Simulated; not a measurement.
Run report: C3H12BNSi, molecular dynamics (part 1 of 3)

- system: C3H12BNSi, SMILES BN(CC)[SiH2]C
- method: RKS revPBE/6-31G*

The geometry comes from this level: PBE0-D4/def2-TZVP. Figures and captions count atoms from 1; the log counts them from 0 in places.

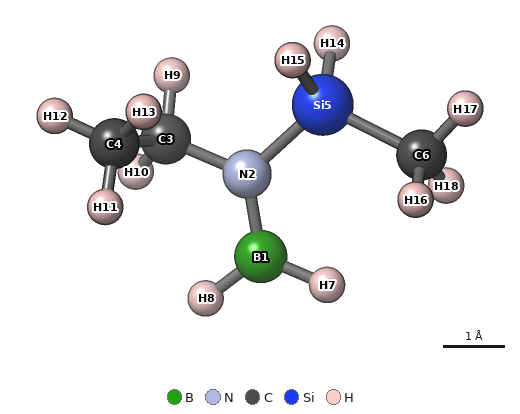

Fig. 1: The structure as given in the input (ball-and-stick view, seen at a tilt; atoms are numbered from 1 in the order of the input).

**Input file**
```yaml
crystal:
  periodic: [false, false, false]
  atoms:
    - {symbol: B, position_ang: [-0.457188, -1.549408, -0.700040]}
    - {symbol: N, position_ang: [0.228491, -0.470262, -0.145742]}
    - {symbol: C, position_ang: [1.473606, 0.011934, -0.753766]}
    - {symbol: C, position_ang: [1.228301, 1.063762, -1.818202]}
    - {symbol: Si, position_ang: [-0.282376, 0.386704, 1.298684]}
    - {symbol: C, position_ang: [-1.939327, -0.174798, 1.922041]}
    - {symbol: H, position_ang: [-1.485703, -1.921311, -0.212934]}
    - {symbol: H, position_ang: [-0.000654, -2.099640, -1.664903]}
    - {symbol: H, position_ang: [2.124283, 0.418967, 0.029849]}
    - {symbol: H, position_ang: [2.001048, -0.841949, -1.185769]}
    - {symbol: H, position_ang: [0.628191, 0.647863, -2.630590]}
    - {symbol: H, position_ang: [2.174023, 1.417699, -2.235897]}
    - {symbol: H, position_ang: [0.694810, 1.923593, -1.407050]}
    - {symbol: H, position_ang: [0.768785, 0.190133, 2.337379]}
    - {symbol: H, position_ang: [-0.309658, 1.844367, 0.987939]}
    - {symbol: H, position_ang: [-2.717856, -0.028567, 1.171028]}
    - {symbol: H, position_ang: [-2.202371, 0.410696, 2.807405]}
    - {symbol: H, position_ang: [-1.926405, -1.229796, 2.200568]}
basis:
  gaussian: {orbitals: "6-31G*"}
hamiltonian: {xc: {name: revPBE}}
md: {timestep: 2 fs, n_steps: 30, ensemble: nvt_nose_hoover, temperature: 1500, initial_velocities: maxwell_boltzmann, seed: 932}
```

Run on 4 threads of Arm Neoverse V2, 23 GiB of memory available, shared host.

Launched with:
```bash
dft run in.yaml --threads 4 --pin off --events-out ev --progress --plain --max-ram 11315MiB
```

**Log**
```
Functional definition: revPBE
  name "revPBE"
  cite "Zhang & Yang, Phys. Rev. Lett. 80, 890 (1998) doi:10.1103/PhysRevLett.80.890"
  cite "Perdew, Burke & Ernzerhof, Phys. Rev. Lett. 77, 3865 (1996) doi:10.1103/PhysRevLett.77.3865"
  parameter kappa = 1.245
  parameter beta = 0.06672455060314922
  exchange = pbe_x(kappa = kappa, mu = beta*pi^2/3)
  correlation = pbe_c(beta = beta)
1564 factors; their error is unknown
mean field evaluation 1: about -13334.6147 eV, gradient 7.6e1 eV
mean field evaluation 2: about -13307.5155 eV, gradient 1.3e2 eV
mean field evaluation 4: about -13348.0285 eV, gradient 7.6e0 eV
mean field evaluation 8: about -13348.1572 eV, gradient 1.3e-1 eV
mean field evaluation 16: about -13348.0383 eV, gradient 3.4e-3 eV
mean field -13348.03829198 eV, -490.5313596048 hartree, gradient 4.7e-5 eV, S^2 0.000000; 0 other end points of the search recorded, 0 dependent functions left out
the calculation of the forces begins
reference -13348.03833367 eV, -490.5313611371 hartree; 28, 28 occupied and 90, 90 virtual orbitals, 1564 factors
md step     0: t =     0.00 fs  T =  1500.0 K  F+E_penalty+E_count = -13348.03829198 eV  E_kin = 3.102240 eV  conserved = -13344.93605200 eV  (30 SCF iters)
these checks for a lower state are left out or cut short: starts, cluster_reference, orbital_swaps, neighbouring_geometries, increment
1564 factors; their error is unknown
mean field -13347.10181495 eV, -490.4969447090 hartree, gradient 9.2e-6 eV, S^2 0.000000; 0 other end points of the search recorded, 0 dependent functions left out
the calculation of the forces begins
reference -13347.10185674 eV, -490.4969462447 hartree; 28, 28 occupied and 90, 90 virtual orbitals, 1564 factors
md step     1: t =     2.00 fs  T =  1139.6 K  F+E_penalty+E_count = -13347.10181495 eV  E_kin = 2.356788 eV  conserved = -13344.74508382 eV  (29 SCF iters)
[... from here on the SCF iterations and repeated set-up lines of each step are left out, up to the last step ...]
md step     2: t =     4.00 fs  T =   712.7 K  F+E_penalty+E_count = -13346.25522974 eV  E_kin = 1.473941 eV  conserved = -13344.78173446 eV  (30 SCF iters)
md step     3: t =     6.00 fs  T =   442.3 K  F+E_penalty+E_count = -13345.64640828 eV  E_kin = 0.914820 eV  conserved = -13344.73275309 eV  (29 SCF iters)
md step     4: t =     8.00 fs  T =   508.9 K  F+E_penalty+E_count = -13345.78483881 eV  E_kin = 1.052447 eV  conserved = -13344.73471959 eV  (30 SCF iters)
md step     5: t =    10.00 fs  T =   894.3 K  F+E_penalty+E_count = -13346.68328136 eV  E_kin = 1.849467 eV  conserved = -13344.83862643 eV  (30 SCF iters)
md step     6: t =    12.00 fs  T =  1000.6 K  F+E_penalty+E_count = -13346.87577153 eV  E_kin = 2.069451 eV  conserved = -13344.81511470 eV  (30 SCF iters)
md step     7: t =    14.00 fs  T =   838.2 K  F+E_penalty+E_count = -13346.50265475 eV  E_kin = 1.733597 eV  conserved = -13344.78224602 eV  (29 SCF iters)
md step     8: t =    16.00 fs  T =   727.9 K  F+E_penalty+E_count = -13346.26558696 eV  E_kin = 1.505515 eV  conserved = -13344.77757938 eV  (30 SCF iters)
md step     9: t =    18.00 fs  T =   666.5 K  F+E_penalty+E_count = -13346.12287292 eV  E_kin = 1.378350 eV  conserved = -13344.76648003 eV  (30 SCF iters)
md step    10: t =    20.00 fs  T =   802.0 K  F+E_penalty+E_count = -13346.39469866 eV  E_kin = 1.658690 eV  conserved = -13344.76334482 eV  (30 SCF iters)
md step    11: t =    22.00 fs  T =   920.9 K  F+E_penalty+E_count = -13346.71480706 eV  E_kin = 1.904612 eV  conserved = -13344.84452414 eV  (30 SCF iters)
md step    12: t =    24.00 fs  T =   791.7 K  F+E_penalty+E_count = -13346.39948376 eV  E_kin = 1.637394 eV  conserved = -13344.80395269 eV  (30 SCF iters)
md step    13: t =    26.00 fs  T =   598.7 K  F+E_penalty+E_count = -13345.97092500 eV  E_kin = 1.238117 eV  conserved = -13344.78134869 eV  (30 SCF iters)
md step    14: t =    28.00 fs  T =   464.6 K  F+E_penalty+E_count = -13345.63726064 eV  E_kin = 0.960919 eV  conserved = -13344.73053430 eV  (30 SCF iters)
md step    15: t =    30.00 fs  T =   686.7 K  F+E_penalty+E_count = -13346.12545475 eV  E_kin = 1.420119 eV  conserved = -13344.76635197 eV  (30 SCF iters)
md step    16: t =    32.00 fs  T =  1036.8 K  F+E_penalty+E_count = -13346.93507558 eV  E_kin = 2.144315 eV  conserved = -13344.86278228 eV  (30 SCF iters)
md step    17: t =    34.00 fs  T =  1089.4 K  F+E_penalty+E_count = -13346.97189019 eV  E_kin = 2.253053 eV  conserved = -13344.80504815 eV  (30 SCF iters)
md step    18: t =    36.00 fs  T =   885.4 K  F+E_penalty+E_count = -13346.51900553 eV  E_kin = 1.831060 eV  conserved = -13344.78785652 eV  (30 SCF iters)
md step    19: t =    38.00 fs  T =   614.5 K  F+E_penalty+E_count = -13345.90514068 eV  E_kin = 1.270794 eV  conserved = -13344.74520452 eV  (30 SCF iters)
md step    20: t =    40.00 fs  T =   549.7 K  F+E_penalty+E_count = -13345.75762931 eV  E_kin = 1.136877 eV  conserved = -13344.74070512 eV  (31 SCF iters)
md step    21: t =    42.00 fs  T =   711.2 K  F+E_penalty+E_count = -13346.11630909 eV  E_kin = 1.470922 eV  conserved = -13344.77589610 eV  (30 SCF iters)
md step    22: t =    44.00 fs  T =   904.0 K  F+E_penalty+E_count = -13346.46884216 eV  E_kin = 1.869713 eV  conserved = -13344.74389740 eV  (30 SCF iters)
md step    23: t =    46.00 fs  T =   997.6 K  F+E_penalty+E_count = -13346.73071105 eV  E_kin = 2.063177 eV  conserved = -13344.82976302 eV  (30 SCF iters)
md step    24: t =    48.00 fs  T =   824.8 K  F+E_penalty+E_count = -13346.26838834 eV  E_kin = 1.705755 eV  conserved = -13344.74215575 eV  (30 SCF iters)
md step    25: t =    50.00 fs  T =   738.9 K  F+E_penalty+E_count = -13346.06637176 eV  E_kin = 1.528238 eV  conserved = -13344.73309590 eV  (30 SCF iters)
md step    26: t =    52.00 fs  T =   814.2 K  F+E_penalty+E_count = -13346.26427886 eV  E_kin = 1.683823 eV  conserved = -13344.79141516 eV  (30 SCF iters)
md step    27: t =    54.00 fs  T =   859.4 K  F+E_penalty+E_count = -13346.29689882 eV  E_kin = 1.777408 eV  conserved = -13344.74832482 eV  (30 SCF iters)
md step    28: t =    56.00 fs  T =   972.6 K  F+E_penalty+E_count = -13346.62255167 eV  E_kin = 2.011487 eV  conserved = -13344.86009381 eV  (30 SCF iters)
md step    29: t =    58.00 fs  T =   804.4 K  F+E_penalty+E_count = -13346.16185155 eV  E_kin = 1.663651 eV  conserved = -13344.76732467 eV  (30 SCF iters)
these checks for a lower state are left out or cut short: starts, cluster_reference, orbital_swaps, neighbouring_geometries, increment
1564 factors; their error is unknown
mean field -13345.81044788 eV, -490.4494878444 hartree, gradient 1.4e-5 eV, S^2 0.000000; 0 other end points of the search recorded, 0 dependent functions left out
the calculation of the forces begins
reference -13345.81049116 eV, -490.4494894347 hartree; 28, 28 occupied and 90, 90 virtual orbitals, 1564 factors
1564 factors; their error is unknown
mean field evaluation 256: about -13345.8105 eV, gradient 3.0e-4 eV
mean field -13345.81044788 eV, -490.4494878444 hartree, gradient 1.5e-5 eV, S^2 0.000000; 1 other end points of the search recorded, 0 dependent functions left out
the calculation of the forces begins
reference -13345.81049116 eV, -490.4494894347 hartree; 28, 28 occupied and 90, 90 virtual orbitals, 1564 factors
md step    30: t =    60.00 fs  T =   665.2 K  F+E_penalty+E_count = -13345.81044788 eV  E_kin = 1.375661 eV  conserved = -13344.72104069 eV  (51 SCF iters)
```

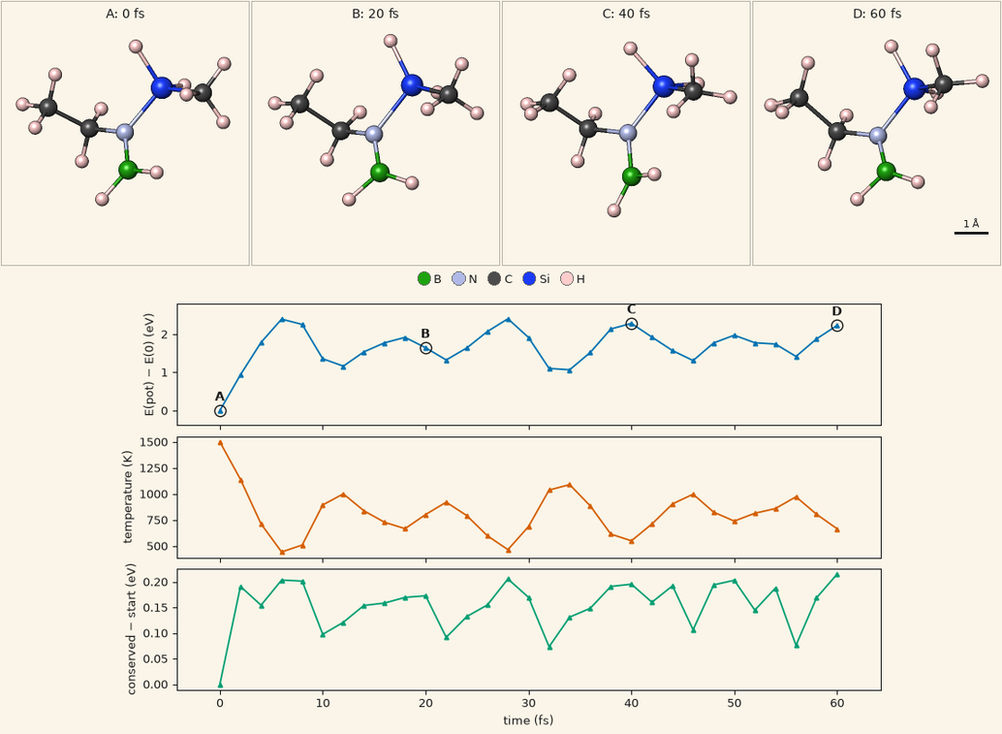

Fig. 2: Frames of the molecular dynamics (ball-and-stick, seen at a tilt) above the curves, on which the letters mark them. The trajectory kept here has 31 frames over 60 fs. The temperature starts at 1500 K, ranges from 442 to 1500 K and averages 822 K over the second half. The potential energy ends 2.228 eV above its first value. The conserved quantity stays within 0.22 eV. After an unweighted best fit of the last frame on the first, the root-mean-square displacement is 0.55 Å, and H17 has moved furthest (1.26 Å).

```
Total energy: -13345.81049116 eV, -490.4494894347 hartree
Atom 0 at    -0.418550    -1.715705    -0.510049 Å, force     2.948414    -0.669168    -1.596485 eV/Å
Atom 1 at     0.404193    -0.619793    -0.093294 Å, force    -3.476775     0.230943     0.732842 eV/Å
Atom 2 at     1.399062    -0.031253    -0.942321 Å, force     1.338979     3.287476     1.727860 eV/Å
Atom 3 at     1.107257     1.349348    -1.739179 Å, force    -1.210658    -0.612217    -1.672999 eV/Å
Atom 4 at    -0.218724     0.275608     1.355944 Å, force     0.103918     0.464962    -0.604145 eV/Å
Atom 5 at    -2.086228     0.069472     1.731338 Å, force    -1.478248     2.323801     1.507191 eV/Å
Atom 6 at    -1.262113    -2.377204     0.044452 Å, force    -0.137656     0.559024     0.162876 eV/Å
Atom 7 at     0.243889    -2.157514    -1.505114 Å, force    -1.379397    -0.320586     0.373702 eV/Å
Atom 8 at     2.263035     0.312493    -0.239681 Å, force    -0.712686    -0.843034    -0.940337 eV/Å
Atom 9 at     1.737622    -0.798134    -1.607278 Å, force     0.545052    -0.506878    -0.912096 eV/Å
Atom 10 at     0.416342     1.142512    -2.603259 Å, force     0.226922    -0.544981     0.215450 eV/Å
Atom 11 at     2.131956     1.468746    -2.352299 Å, force    -1.872191     1.058459     1.723188 eV/Å
Atom 12 at     0.364052     2.227324    -1.274335 Å, force     2.988842    -1.690579    -0.343554 eV/Å
Atom 13 at     0.834319    -0.095740     2.264513 Å, force     0.359820    -0.610520     1.481560 eV/Å
Atom 14 at     0.102253     1.727574     1.276681 Å, force    -0.203001     0.366569    -0.347997 eV/Å
Atom 15 at    -2.641818    -0.423140     0.929444 Å, force     0.017670    -0.883719     0.140160 eV/Å
Atom 16 at    -2.632102     1.147720     1.660299 Å, force     1.478100    -1.771380     0.346183 eV/Å
Atom 17 at    -2.357333    -0.284931     2.819406 Å, force     0.462896     0.161826    -1.993398 eV/Å
Dipole moment:    -0.182215     0.266277     0.073963 e Å
```

**Trajectory as extended XYZ (Å, eV, eV/Å), 31 frames, from step=0 to step=30**
```
18
Properties=species:S:1:pos:R:3:forces:R:3 step=0 time_fs=0.0 energy=-13348.03829 temperature=1500.0
B    -0.4572   -1.5494   -0.7000   -0.3155  -0.4729  -0.2130
N     0.2285   -0.4703   -0.1457    0.0806  -0.0477  -0.0569
C     1.4736    0.0119   -0.7538    0.2971  -0.0042  -0.0085
C     1.2283    1.0638   -1.8182   -0.0057   0.1470  -0.1454
Si   -0.2824    0.3867    1.2987    0.0290   0.2986   0.3348
C    -1.9393   -0.1748    1.9220   -0.1230  -0.0020   0.0954
H    -1.4857   -1.9213   -0.2129   -0.2188  -0.1043   0.0715
H    -0.0007   -2.0996   -1.6649    0.0869  -0.1338  -0.2076
H     2.1243    0.4190    0.0298    0.2642   0.1312   0.2504
H     2.0010   -0.8419   -1.1858    0.2065  -0.2933  -0.1491
H     0.6282    0.6479   -2.6306   -0.2068  -0.1231  -0.3022
H     2.1740    1.4177   -2.2359    0.3409   0.1431  -0.1663
H     0.6948    1.9236   -1.4070   -0.1769   0.3218   0.1071
H     0.7688    0.1901    2.3374    0.1960  -0.0123   0.2190
H    -0.3097    1.8444    0.9879   -0.0062   0.2850  -0.0156
H    -2.7179   -0.0286    1.1710   -0.2895   0.0397  -0.2333
H    -2.2024    0.4107    2.8074   -0.1308   0.1844   0.3137
H    -1.9264   -1.2298    2.2006   -0.0282  -0.3572   0.1060
18
Properties=species:S:1:pos:R:3:forces:R:3 step=1 time_fs=2.0 energy=-13347.10181 temperature=1139.6
B    -0.4397   -1.5794   -0.7154   -0.8956   0.9321   1.2072
N     0.2252   -0.4484   -0.1335   -0.4863  -1.4630  -1.2068
C     1.4503    0.0211   -0.7599    1.8579  -2.4598  -0.2166
C     1.2073    1.0409   -1.7880    2.0163  -0.4455  -3.4678
Si   -0.2678    0.3982    1.2911   -0.0208  -0.4311   1.7085
C    -1.9392   -0.1672    1.9254   -0.1892  -0.8993  -3.8379
H    -1.4784   -1.9162   -0.1835    0.1211  -0.1155  -0.0827
H    -0.1096   -2.1371   -1.7018    0.6015  -0.1864  -0.4952
H     2.1615    0.4444   -0.0667    0.4042   0.2156   1.1203
H     1.9881   -0.9456   -1.1254   -0.5639   1.5239   0.0051
H     0.6041    0.6071   -2.6366    0.3601   0.8136   0.4452
H     2.1550    1.5838   -2.1630   -0.4120  -1.6125  -0.1974
H     0.8562    1.9210   -1.3992   -2.4846   2.2829   1.4404
H     0.8035    0.0529    2.3496   -0.3414   0.4278  -0.3165
H    -0.3200    1.8577    1.0543    0.1602   0.4434  -0.0786
H    -2.7069   -0.1614    1.0795    0.5850   0.7071   0.7663
H    -2.2386    0.4006    2.7239   -1.1338   1.6929   2.3809
H    -1.9880   -1.2048    2.1464    0.4213  -1.4261   0.8255
18
Properties=species:S:1:pos:R:3:forces:R:3 step=2 time_fs=4.0 energy=-13346.25523 temperature=712.7
B    -0.4255   -1.6061   -0.7265   -1.1606   1.5315   1.5012
N     0.2206   -0.4306   -0.1245   -0.7889  -2.4847  -2.0642
C     1.4331    0.0223   -0.7667    3.2913  -2.8889   1.1441
C     1.1928    1.0166   -1.7690    1.3425   3.7416  -3.1584
Si   -0.2533    0.4092    1.2858   -0.1948  -0.6792   2.7434
C    -1.9396   -0.1626    1.9163   -1.1771  -0.9024  -2.1945
H    -1.4664   -1.9155   -0.1572    0.3330  -0.1730  -0.2000
H    -0.1955   -2.1816   -1.7577    0.7336   0.1691   0.0098
H     2.2142    0.4780   -0.1203   -0.3809  -0.2867   0.8563
H     1.9536   -0.9908   -1.0649   -0.4869   1.8728  -0.3528
H     0.5938    0.5976   -2.6256    0.2627   1.1039   0.3928
H     2.1202    1.6881   -2.0976   -0.3752  -2.5249  -0.5102
H     0.9226    2.0059   -1.3362   -2.0997  -0.6497   0.3602
H     0.8251   -0.0680    2.3497   -0.6326   0.8243  -0.6004
H    -0.3241    1.8881    1.1177    0.2869   0.2140  -0.0899
H    -2.6736   -0.2672    1.0174    0.6782   1.2939   1.0587
H    -2.3183    0.4554    2.7315   -0.3732   0.0977   0.1305
H    -2.0334   -1.2344    2.1239    0.7417  -0.2596   0.9735
18
Properties=species:S:1:pos:R:3:forces:R:3 step=3 time_fs=6.0 energy=-13345.64641 temperature=442.3
B    -0.4153   -1.6273   -0.7322   -1.1667   1.6999   1.1496
N     0.2139   -0.4196   -0.1213   -0.8951  -3.0218  -2.4929
C     1.4263    0.0143   -0.7698    3.3742  -1.5114   2.1872
C     1.1826    1.0043   -1.7600    1.0205   5.8526  -1.7002
Si   -0.2391    0.4192    1.2843   -0.5230  -0.6289   3.2615
C    -1.9439   -0.1608    1.9003   -1.5821  -0.9013   0.0410
H    -1.4416   -1.9215   -0.1385    0.2531  -0.2849  -0.1835
H    -0.2534   -2.2197   -1.8133    0.7809   0.5937   0.7281
H     2.2523    0.5007   -0.1411   -1.0370  -0.6942   0.5499
H     1.9004   -0.9644   -1.0179    0.2984   0.6809  -0.9616
H     0.5936    0.6302   -2.5995   -0.3659   0.7448  -0.3582
H     2.0711    1.6958   -2.0517    0.1046  -2.3083  -0.8228
H     0.9085    2.0659   -1.2594   -1.6190  -2.3165  -0.4732
H     0.8226   -0.1574    2.3268   -0.6108   1.0547  -0.5638
H    -0.3173    1.9266    1.1777    0.3703  -0.2019  -0.1156
H    -2.6142   -0.3234    0.9957    0.0998   1.4233   0.5267
H    -2.4123    0.5139    2.7441    0.5977  -1.2496  -1.5884
H    -2.0505   -1.2740    2.1386    0.9000   1.0690   0.8165
```
